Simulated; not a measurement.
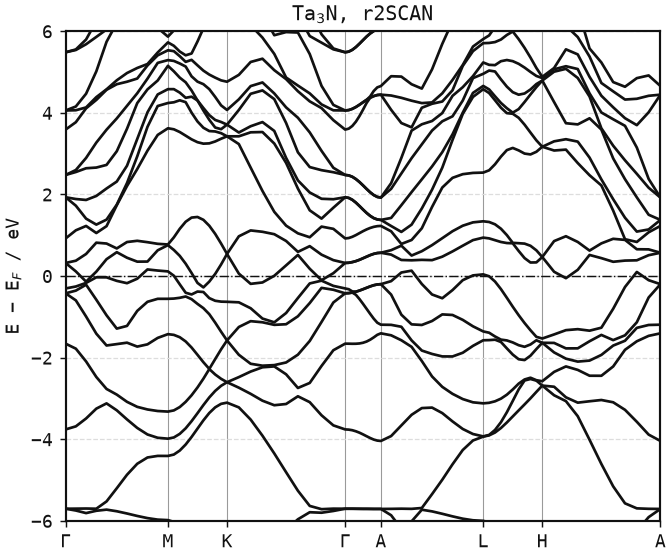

Band structure. Energies are counted from the Fermi level. The path runs straight from each named point to the next.

Question: Which Bravais lattice do the labels of the path belong to?

Answer: A hexagonal (primitive) lattice: the path Γ–M–K–Γ–A–L–H–A runs through the special points of its Brillouin zone.

Calculation on Ta₃N, space group P-3m1, 4 atoms in the cell; a = 3.032 Å, c = 7.524 Å (hexagonal axes).

Method: r2SCAN, all-electron LAPW, no spin polarisation, no spin-orbit coupling, 10×10×4 k mesh, Fermi-Dirac smearing of 0.05 eV.

Question: Does this material conduct, going by its bands?

Answer: A metal: bands cross the Fermi level along this path.

Question: Which levels at K lie nearest to the Fermi level?

Answer: At K the nearest levels lie 0.63 eV below and 0.54 eV above the Fermi level.

Spin-orbit coupling is left out, which matters for Ta. The cell is at −4 GPa in this functional. The cell comes from a database of computed structures, and whether it is the stable form of this composition wasn't checked. Bands are joined in order of energy, so crossings between the computed points show as kinks or gaps.

The r2SCAN band structure behind this (4 atoms in its input) took 60 s on 2 threads of Arm Neoverse V2, with a peak memory of 0.86 GiB. The command was `dft run input.yaml --threads 2 --pin off --max-ram 8192MiB --backend cpu --events-out ev --progress --plain --runs-dir out`. The host was shared, and the program was a development build.
